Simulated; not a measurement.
# Cost against accuracy in the optics of KZnF3

Aim: to see which settings the spectrum of KZnF3 depends on, and what each costs.

Main program and level: unnamed code; DFT, PBE, plane-wave PAW, default files, scalar-relativistic, independent-particle optical response without local fields.

In doubt: masses and optical values from hybrid runs of this build are listed as unsure, which bears on optical spectra.

### Step 1. The structure

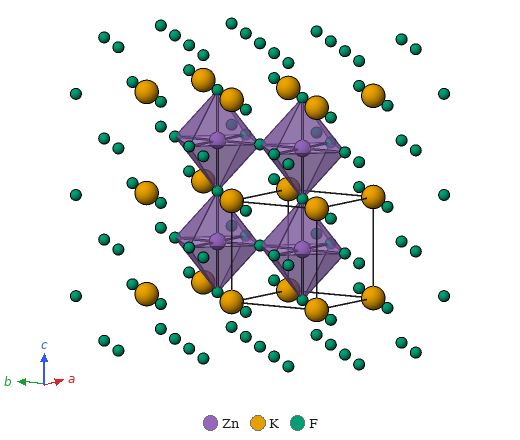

The cell as given, from a free direction (zinc purple, potassium orange, fluorine teal). 1×2×2 cells are drawn. Some periodic images of atoms are drawn too.

Structure file:

```cif
data_structure
_symmetry_space_group_name_H-M 'Pm-3m'
_symmetry_Int_Tables_number 221
_cell_length_a 4.0500
_cell_length_b 4.0500
_cell_length_c 4.0500
_cell_angle_alpha 90.000
_cell_angle_beta 90.000
_cell_angle_gamma 90.000
_cell_volume 66.43
loop_
_atom_site_label
_atom_site_type_symbol
_atom_site_symmetry_multiplicity
_atom_site_Wyckoff_symbol
_atom_site_fract_x
_atom_site_fract_y
_atom_site_fract_z
_atom_site_occupancy
Zn1 Zn 1 b 0.50000 0.50000 0.50000 1
K1 K 1 a 0.00000 0.00000 0.00000 1
F1 F 3 c 0.50000 0.00000 0.50000 1
```

### Step 2. Spectrum

The spectrum is a sum over vertical transitions between filled and empty bands at the fixed density, so many empty bands are needed.

input.yaml

```yaml
crystal:
  lattice:
    - [4.05, 0.0, 0.0]
    - [0.0, 4.05, 0.0]
    - [0.0, 0.0, 4.05]
  atoms:
    - { symbol: Zn, position: [0.5, 0.5, 0.5] }
    - { symbol: K, position: [0.0, 0.0, 0.0] }
    - { symbol: F, position: [0.5, 0.0, 0.5] }
    - { symbol: F, position: [0.0, 0.5, 0.5] }
    - { symbol: F, position: [0.5, 0.5, 0.0] }
kpoints:
  mp_grid: { grid: [6, 6, 6] }
scf:
  occupations: { method: fixed }
hamiltonian:
  xc: pbe
  pseudopotentials: { kind: paw }
output:
  optics:
    e_range: [0, 20]
    de: 0.05
    sigma: 0.1
    nscf_kmesh: { grid: [6, 6, 6] }
    bands: { spectra_wanted_up_to: 20 }
```

On the command line:

```sh
dft run input.yaml --threads 4 --pin off --max-ram 8192MiB --backend cpu --events-out ev --progress --plain --runs-dir out
```

Numbers of over 12 decimals in the logs are rounded to 6 here.

The program printed:

```text
[...]
Crystal: 5 atoms, lattice volume = 66.430 Å³
Basis set: ecut = 420 eV, 1309 PW (Γ)
Bands: 26, of which v1, the nominal top of the filled ones, is band 21 counted from 1 (20 counted from 0)
[...]
Space group: Pm-3m (ITA 221), of the structure as read, at distance tolerance 4.1e-5 Å
k-points: 20 of 216
[...]
preconditioner: auto → Resta (q_TF=auto, 2.528 Å⁻¹)  ε∞=3.9  [insulator: Δε(μ)=3.853 eV  Ē_g=17.253 eV  n_scr=18 (ndim 8)  ℏωp=29.5 eV  f_vac=0.047  ε∞_Penn≈3.9]
[...]
SCF 1 converged in 10 iterations: F = -7286.257348 eV  dr2 = 2.23e-13
[...]
SCF converged after 10 iterations
Free energy (F): -7286.257348 eV
[...]
Fermi energy:    4.220947 eV
[...]
(head of the table of spectra)
# eps_inf(xx yy zz) = 2.466942 2.466942 2.466942
# eps_inf_bands = all
# eps_inf_summed_bands(xx yy zz) = 2.358466 2.358466 2.358466
# eps_inf_completed(xx yy zz) = 2.466942 2.466942 2.466942
# k_sum = mesh_cells
# eps2_relative_error = 0.0006
# eps_inf_relative_error = 0.0042
# f_sum_n_eff(xx yy zz) = 18.212647 18.212647 18.212647 of n_electrons = 42.000000
# f_sum_n_eff_momentum_only(xx yy zz) = 16.629996 16.629996 16.629996
# n_bands = 53
# n_bands_set_by = photon_energy
# valid_up_to_ev = 30.759178
# evaluated_top_ev = 62.900000
# all_electron_strengths = true
# band_completion = completed
# lanczos_steps = 7
# wanted_up_to_ev = 20.000000
# change_inside_cells = 0.0003 (estimated)
```

Elapsed: 11 s, on 4 threads of Arm Neoverse V1, shared host; peak memory 0.7 GiB; 41 s of CPU time.

This step gave:

* electronic dielectric constant ε∞, mean over x, y and z (by symmetry where fewer were run): 2.467
* absorption onset, first axis (α over 10⁴ cm⁻¹, or the direct gap if that lies higher): 5.689 eV
* main peak of Im epsilon, first axis: 13.06 eV
* least direct gap on the mesh: 5.689 eV
* bands summed: 53
* spectra valid up to: 30.76 eV
* program's estimate of the k-sum error in Im epsilon: 0.06 %
* electrons in the f-sum: 18.21

The Im ε, any direction has structure finer than the step of the table below, so its rows give means over 1 eV, whole bins alone (the curve runs from 0 to 20 eV). Peaks (eV: height): 7.8: 1.81, 8.7: 1.56, 11.1: 1.99, 13.1: 3.19, 15.3: 2.22.

The Im ε, any direction by photon energy; means over each step:

```csv
photon energy (eV),"Im ε, any direction"
5,1.4e-5
6,0.499
7,1.19
8,1.37
9,1.04
10,0.958
11,1.67
12,0.952
13,1.82
14,1.41
15,1.69
16,1.54
17,1.37
18,0.919
19,0.992
```

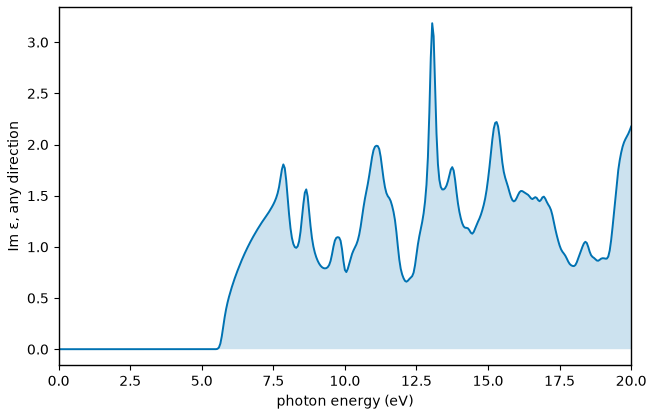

Im ε, any direction, plotted against photon energy.

### Step 3. Base functional on a coarse mesh, 5×5×5

A hybrid is affordable only on a coarse mesh and without interpolation, so the base functional is run as a yardstick in that way too.

input.yaml, the sections that differ from step 2:

```yaml
kpoints:
  mp_grid: { grid: [4, 4, 4] }
scf:
  occupations: { method: fixed }
  n_extra_bands: 18
output:
  optics:
    e_range: [0, 12]
    de: 0.05
    sigma: 0.2
    nscf_kmesh: { grid: [5, 5, 5] }
    kdotp_interpolation: "off"
    bands: scf
# crystal, hamiltonian: as in step 2
```

The program printed:

```text
[...]
Crystal: 5 atoms, lattice volume = 66.430 Å³
Basis set: ecut = 420 eV, 1309 PW (Γ)
Bands: 39, of which v1, the nominal top of the filled ones, is band 21 counted from 1 (20 counted from 0)
[...]
k-points: 10 of 64
[...]
SCF 1 converged in 10 iterations: F = -7286.257042 eV  dr2 = 1.21e-13
[...]
SCF converged after 10 iterations
Free energy (F): -7286.257042 eV
[...]
Fermi energy:    4.220933 eV
[...]
(head of the table of spectra)
# eps_inf(xx yy zz) = 2.285184 2.285184 2.285184
# eps_inf_bands = summed_by_request
# eps_inf_summed_bands(xx yy zz) = 2.285184 2.285184 2.285184
# k_sum = mesh_points (output.optics.kdotp_interpolation: off)
# eps_inf_relative_error = 0.0068
# f_sum_n_eff(xx yy zz) = 14.785580 14.785580 14.785580 of n_electrons = 42.000000
# f_sum_n_eff_momentum_only(xx yy zz) = 14.160472 14.160472 14.160472
# n_bands = 39
# valid_up_to_ev = 22.190238
# evaluated_top_ev = 52.200000
# all_electron_strengths = true
```

Elapsed: 2 s, on 4 threads; peak memory 0.32 GiB.

Numbers from this step:

```
electronic dielectric constant ε∞, mean over x, y and z (by symmetry where fewer were run) : 2.285
bands summed                                                                               : 39
spectra valid up to                                                                        : 22.19 eV
electrons in the f-sum                                                                     : 14.79
```

The sum runs over mesh points 0.31 Å⁻¹ apart with no interpolation, so peaks are partly noise of the mesh and static values carry its error.

The runs together. Im ε against photon energy; read off at these points:

```csv
photon energy (eV),base run,"base functional on a coarse mesh, 5×5×5"
5.0,0,2.1e-6
6.0,0.560,0.0402
6.5,0.936,1.94
7.0,1.20,1.57
7.8,1.76,1.56
8.0,1.48,1.22
8.4,1.05,1.91
8.6,1.53,0.926
9.0,0.899,1.28
10.0,0.774,0.896
11.0,1.95,1.87
12.0,0.731,0.667
13.0,2.85,-
14.0,1.34,-
15.0,1.66,-
15.3,2.22,-
16.0,1.48,-
17.0,1.47,-
18.0,0.812,-
19.0,0.889,-
20.0,2.18,-
```

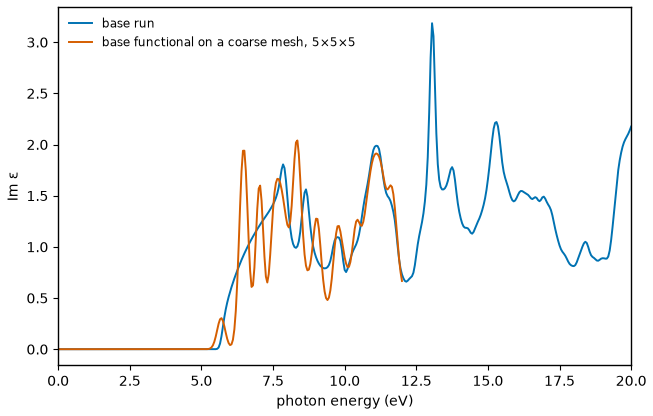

Im ε against photon energy.

ε∞ goes from 2.47 to 2.29 and the least direct gap stays at 5.69 eV, in 17 % of the base run's time. The lines are 0.2 eV wide here and 0.1 eV there, which moves peaks by itself. This run lacks the estimate for the higher bands; the summed bands alone gave 2.36 in the other.

### Step 4. Hybrid HSE06

A hybrid functional mixes in exact exchange, which opens the gap towards quasiparticle values at a higher cost.

This step: DFT, HSE06, plane-wave PAW, default files, scalar-relativistic, independent-particle optical response without local fields.

input.yaml: that of step 3 with these lines changed.

```diff
@@ -17,3 +17,3 @@
 hamiltonian:
-  xc: pbe
+  xc: hse06
   pseudopotentials: { kind: paw }
@@ -25,3 +25,2 @@
     nscf_kmesh: { grid: [5, 5, 5] }
-    kdotp_interpolation: "off"
     bands: scf
```

The program printed:

```text
[...]
Crystal: 5 atoms, lattice volume = 66.430 Å³
Basis set: ecut = 420 eV, 1309 PW (Γ)
Bands: 39, of which v1, the nominal top of the filled ones, is band 21 counted from 1 (20 counted from 0)
[...]
k-points: 10 of 64
[...]
SCF 4 converged in 4 iterations: F = -7286.872030 eV  dr2 = 6.40e-13
[...]
Free energy (F): -7286.872030 eV
[...]
Fermi energy:    2.437518 eV
[...]
(head of the table of spectra)
# eps_inf(xx yy zz) = 1.965934 1.965934 1.965934
# eps_inf_bands = summed_by_request
# eps_inf_summed_bands(xx yy zz) = 1.965934 1.965934 1.965934
# k_sum = mesh_points (a hybrid's exchange is known at the k-points alone)
# f_sum_n_eff(xx yy zz) = 16.176843 16.176843 16.176843 of n_electrons = 42.000000
# f_sum_n_eff_momentum_only(xx yy zz) = 12.361044 12.361044 12.361044
# n_bands = 39
# valid_up_to_ev = 20.048667
# evaluated_top_ev = 56.100000
# all_electron_strengths = true
```

Elapsed: 4.7 min, on 4 threads; peak memory 1.2 GiB.

This step gave:

| Item | Value |
| --- | --- |
| electronic dielectric constant ε∞, mean over x, y and z (by symmetry where fewer were run) | 1.966 |
| least direct gap on the mesh | 8.048 eV |
| spectra valid up to | 20.05 eV |
| electrons in the f-sum | 16.18 |

The sum runs over mesh points 0.31 Å⁻¹ apart with no interpolation, so peaks are partly noise of the mesh and static values carry its error.

The Im ε has structure finer than the step of the table below, so its rows give means over 0.5 eV, whole bins alone (the curve runs from 0 to 12 eV). Peaks (eV: height): yardstick 6.50: 1.94, 7.05: 1.60, 7.65: 1.67, 8.35: 2.04, 9.00: 1.28, 9.80: 1.20, 11.10: 1.91; hybrid HSE06 8.90: 1.36, 9.50: 1.24, 10.95: 1.90, 11.65: 1.20.

The runs together. The Im ε by photon energy; means over each step:

```csv
photon energy (eV),yardstick,hybrid HSE06
4.5,0,0
5.0,2.3e-4,0
5.5,0.143,0
6.0,0.176,0
6.5,1.36,0
7.0,1.12,0
7.5,1.25,0.00283
8.0,1.41,0.138
8.5,1.39,0.202
9.0,1.03,0.973
9.5,0.722,0.882
10.0,0.966,0.742
10.5,1.22,1.28
11.0,1.78,1.36
11.5,1.61,0.843
```

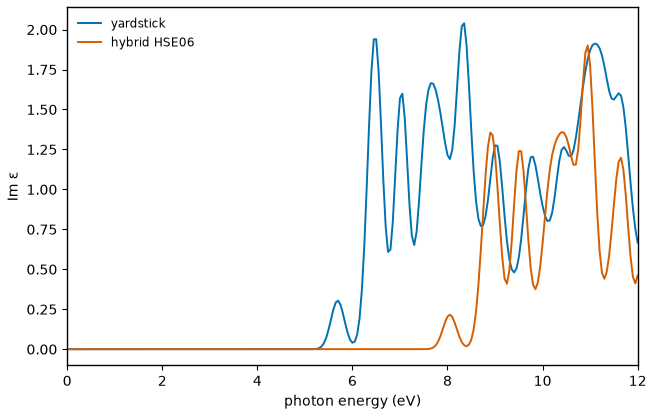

Im ε against photon energy.

Against “base functional on a coarse mesh, 5×5×5”: ε∞ goes from 2.29 to 1.97 and the least direct gap goes from 5.69 to 8.05 eV, at 143 times that run's time.

### Step 5. Functional LDA

The cell stays as it is, so only the potential changes with the functional.

This step: DFT, LDA, plane-wave PAW, default files, scalar-relativistic, independent-particle optical response without local fields.

input.yaml: that of step 4 with these lines changed.

```diff
@@ -12,8 +12,7 @@
 kpoints:
-  mp_grid: { grid: [4, 4, 4] }
+  mp_grid: { grid: [6, 6, 6] }
 scf:
   occupations: { method: fixed }
-  n_extra_bands: 18
 hamiltonian:
-  xc: hse06
+  xc: lda
   pseudopotentials: { kind: paw }
@@ -21,6 +20,6 @@
   optics:
-    e_range: [0, 12]
+    e_range: [0, 20]
     de: 0.05
-    sigma: 0.2
-    nscf_kmesh: { grid: [5, 5, 5] }
-    bands: scf
+    sigma: 0.1
+    nscf_kmesh: { grid: [6, 6, 6] }
+    bands: { spectra_wanted_up_to: 20 }
```

The program printed:

```text
[...]
Crystal: 5 atoms, lattice volume = 66.430 Å³
Basis set: ecut = 420 eV, 1309 PW (Γ)
Bands: 26, of which v1, the nominal top of the filled ones, is band 21 counted from 1 (20 counted from 0)
[...]
k-points: 20 of 216
[...]
SCF 1 converged in 10 iterations: F = -7128.375181 eV  dr2 = 9.59e-12
[...]
SCF converged after 10 iterations
Free energy (F): -7128.375181 eV
[...]
Fermi energy:    3.729677 eV
[...]
(head of the table of spectra)
# eps_inf(xx yy zz) = 2.547557 2.547557 2.547557
# eps_inf_bands = all
# eps_inf_summed_bands(xx yy zz) = 2.441976 2.441976 2.441976
# eps_inf_completed(xx yy zz) = 2.547557 2.547557 2.547557
# k_sum = mesh_cells
# eps2_relative_error = 0.0007
# eps_inf_relative_error = 0.0042
# f_sum_n_eff(xx yy zz) = 18.468571 18.468571 18.468571 of n_electrons = 42.000000
# f_sum_n_eff_momentum_only(xx yy zz) = 16.927315 16.927315 16.927315
# n_bands = 54
# n_bands_set_by = photon_energy
# valid_up_to_ev = 30.424738
# evaluated_top_ev = 62.400000
# all_electron_strengths = true
# band_completion = completed
# lanczos_steps = 7
# wanted_up_to_ev = 20.000000
# change_inside_cells = 0.0003 (estimated)
```

The job ended after 12 s (4 threads; peak memory 0.7 GiB).

Numbers from this step:

```
electronic dielectric constant ε∞, mean over x, y and z (by symmetry where fewer were run) : 2.548
absorption onset, first axis (α over 10⁴ cm⁻¹, or the direct gap if that lies higher)      : 5.419 eV
main peak of Im epsilon, first axis                                                        : 12.95 eV
least direct gap on the mesh                                                               : 5.419 eV
bands summed                                                                               : 54
spectra valid up to                                                                        : 30.42 eV
program's estimate of the k-sum error in Im epsilon                                        : 0.07 %
electrons in the f-sum                                                                     : 18.47
```

The Im ε has structure finer than the step of the table below, so its rows give means over 2 eV, whole bins alone (the curve runs from 0 to 20 eV). Peaks (eV: height): base run 7.8: 1.81, 8.7: 1.56, 11.1: 1.99, 13.1: 3.19, 15.3: 2.22; functional LDA 7.7: 1.90, 8.4: 1.59, 10.8: 2.05, 12.9: 3.46, 15.2: 2.27.

The runs together. Im ε against photon energy; means over each step:

```csv
photon energy (eV),base run,functional LDA
4,0,0
6,0.518,0.698
8,1.33,1.35
10,1.07,1.28
12,1.30,1.39
14,1.57,1.64
16,1.65,1.70
18,1.00,1.05
```

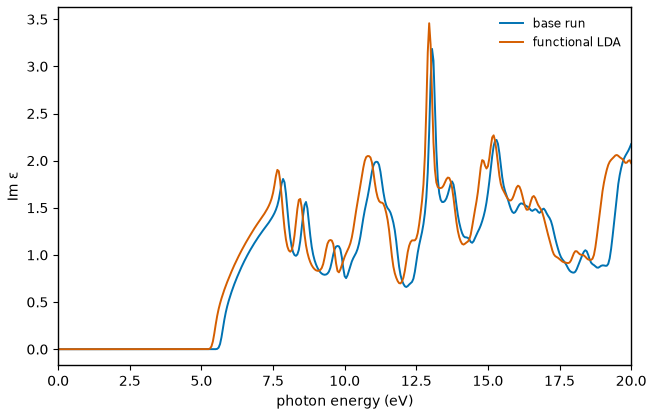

Im ε, plotted against photon energy.

ε∞ goes from 2.47 to 2.55, the least direct gap goes from 5.69 to 5.42 eV, the onset goes from 5.69 to 5.42 eV and the main peak goes from 13.1 to 13.0 eV, at about the same cost.

### Step 6. Functional r2SCAN

r2SCAN is a meta-GGA; through the kinetic-energy density it tends to open gaps somewhat over a GGA.

This step: DFT, r2SCAN, plane-wave PAW, default files, scalar-relativistic, independent-particle optical response without local fields.

input.yaml: that of step 5 with these lines changed.

```diff
@@ -16,3 +16,3 @@
 hamiltonian:
-  xc: lda
+  xc: r2scan
   pseudopotentials: { kind: paw }
```

The program printed:

```text
[...]
Crystal: 5 atoms, lattice volume = 66.430 Å³
Basis set: ecut = 500 eV, 1743 PW (Γ), exchange–correlation on 120×120×120 points (64 copies of the dense FFT grid, shifted against one another)
Bands: 26, of which v1, the nominal top of the filled ones, is band 21 counted from 1 (20 counted from 0)
[...]
k-points: 20 of 216
[...]
SCF 1 converged in 10 iterations: F = -7302.895579 eV  dr2 = 1.98e-13
[...]
SCF converged after 10 iterations
Free energy (F): -7302.895579 eV
[...]
Fermi energy:    3.736459 eV
[...]
(head of the table of spectra)
# eps_inf(xx yy zz) = 2.303876 2.303876 2.303876
# eps_inf_bands = all
# eps_inf_summed_bands(xx yy zz) = 2.197884 2.197884 2.197884
# eps_inf_completed(xx yy zz) = 2.303876 2.303876 2.303876
# k_sum = mesh_cells
# eps2_relative_error = 0.0007
# eps_inf_relative_error = 0.0047
# f_sum_n_eff(xx yy zz) = 18.829796 18.829796 18.829796 of n_electrons = 42.000000
# f_sum_n_eff_momentum_only(xx yy zz) = 15.811329 15.811329 15.811329
# n_bands = 53
# n_bands_set_by = photon_energy
# valid_up_to_ev = 32.260278
# evaluated_top_ev = 65.300000
# all_electron_strengths = true
# band_completion = completed
# lanczos_steps = 7
# wanted_up_to_ev = 20.000000
# change_inside_cells = 0.0003 (estimated)
```

The job ended after 17 s (4 threads; peak memory 0.86 GiB; 65 s of CPU time).

This step gave:

```
electronic dielectric constant ε∞, mean over x, y and z (by symmetry where fewer were run) : 2.304
absorption onset, first axis (α over 10⁴ cm⁻¹, or the direct gap if that lies higher)      : 6.586 eV
main peak of Im epsilon, first axis                                                        : 13.97 eV
least direct gap on the mesh                                                               : 6.586 eV
bands summed                                                                               : 53
spectra valid up to                                                                        : 32.26 eV
electrons in the f-sum                                                                     : 18.83
```

(Continued in part 2 of 2.)

[Logs are printed without paths, hosts, clocks, repeated set-up lines and the standing remarks that a program may print on its own settings, such as how far it seeks lower states.]

[Hosts, paths, dates, database ids (printed as entryN), source tags and the programs' standing remarks are cut or masked in the printed files.]
